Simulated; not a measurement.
**CeAg2Ge2: density, localisation and related maps**

Input

```
crystal:
  lattice:
    - [-2.15, 2.15, 5.49]
    - [2.15, -2.15, 5.49]
    - [2.15, 2.15, -5.49]
  atoms:
    - { symbol: Ce, position: [0.0, 0.0, 0.0], spin: 1.0 }
    - { symbol: Ag, position: [0.25, 0.75, 0.5] }
    - { symbol: Ag, position: [0.75, 0.25, 0.5] }
    - { symbol: Ge, position: [0.62, 0.62, 0.0] }
    - { symbol: Ge, position: [0.38, 0.38, 0.0] }
hamiltonian:
  xc: pbe
  pseudopotentials: { kind: paw }
  dispersion: d4
magnetization:
  spin_polarized: true
kpoints:
  mp_grid: { grid: [9, 9, 9] }
scf:
  occupations: { method: fermi_dirac, width: 0.05 }
output:
  forces: true
  stress: true
  write_density: true
  write_potential: true
  elf: true
  volumetric_format: npy
relax:
  f_tol: 0.01
  max_steps: 40
  cell: { stress_tol: 0.05 }
```

Run with:

```sh
dft run input.yaml --threads 2 --pin off --max-ram 5632MiB --backend cpu --events-out ev --progress --plain --runs-dir out
```

Below, planes, directions and counts refer to the conventional cell (a = 4.24 Å, b = 4.24 Å, c = 11.09 Å, α = 90.00°, β = 90.00°, γ = 90.00°).

The fields are those of the run's last geometry, not of the input's.

Space group I4/mmm; the SCF solution may not be the lowest one; no Hubbard U on the f states and no spin–orbit coupling; spin-polarised.

Theory: Kohn-Sham DFT of a periodic cell, PBE with D4, built-in PAW.

Core electrons are frozen (PAW), and the valence fields are smoothed inside the atomic spheres.

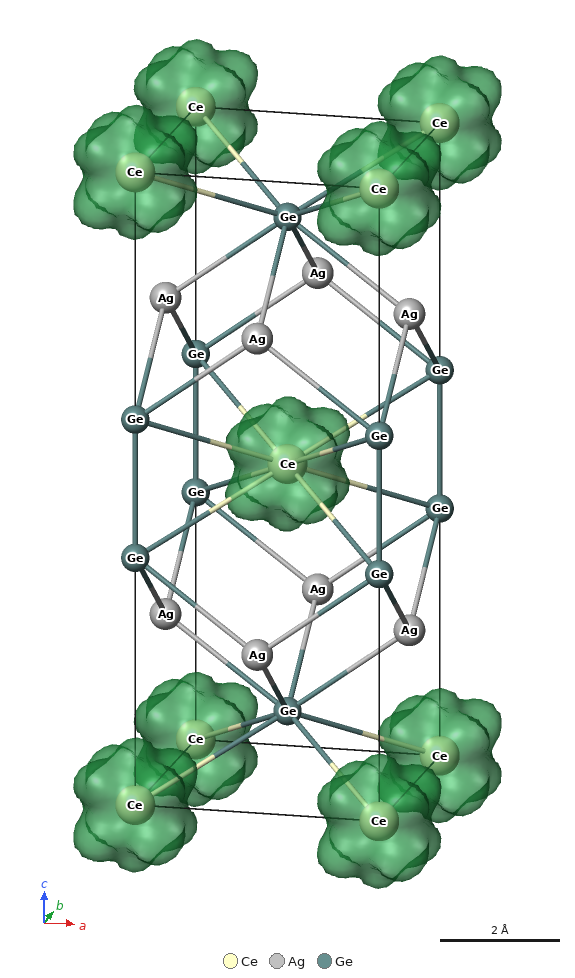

Figure 1. Isosurface of the spin density at +0.02 e/Å³ (green), seen slightly off an axis. Sticks mark near contacts.

**Where is the spin, and how is it ordered?**

The spin density sits on Ce: +0.8 μB (×2) in one cell of 10 atoms: parallel moments, as they must be, since the calculation's own cell holds one magnetic site. The cell of the calculation (5 atoms) carries 0.9 μB of net spin moment.

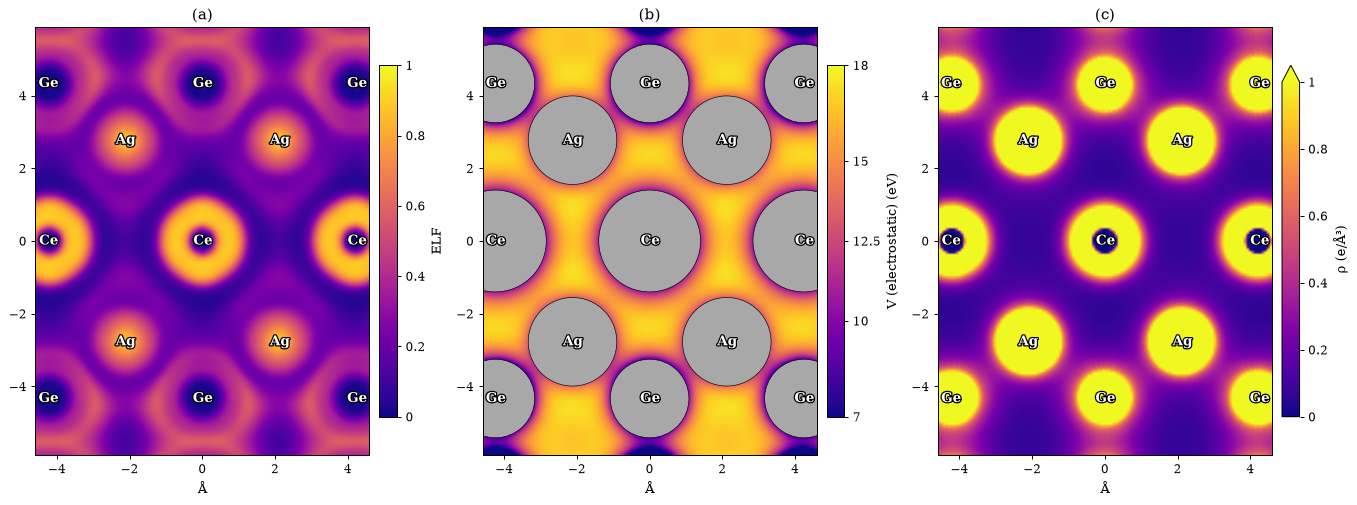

Figure 2. (a) ELF; (b) electrostatic potential energy of an electron; (c) valence electron density on the (010) plane of the conventional cell. Grey discs cover the atomic cores in the potential map.

**What does the map show?**

- The plane passes through Ce, Ag and Ge nuclei.
- Ag–Ge (2.63 Å): ρ at the midpoint is about 0.34 e/Å³; the ELF is about 0.30 at the midpoint (no localised pair shows between them).
- Between the atoms the lowest density in this plane is 0.06 e/Å³.
- The features right at Ce and Ag lie inside the PAW spheres, where the map follows smoothed inner orbitals and isn't to be read closely.
- Outside the cores the potential energy rises away from the atoms and is highest about 1.9 Å from the nearest atoms; its zero is arbitrary.

Time and hardware: the PBE+D4 cell relaxation behind this (5 atoms in its input) took 2.2 min of wall time on 2 threads of Intel Xeon 6975P-C (Granite Rapids), with a peak memory of 0.91 GiB. The host was shared, and the program was a development build.
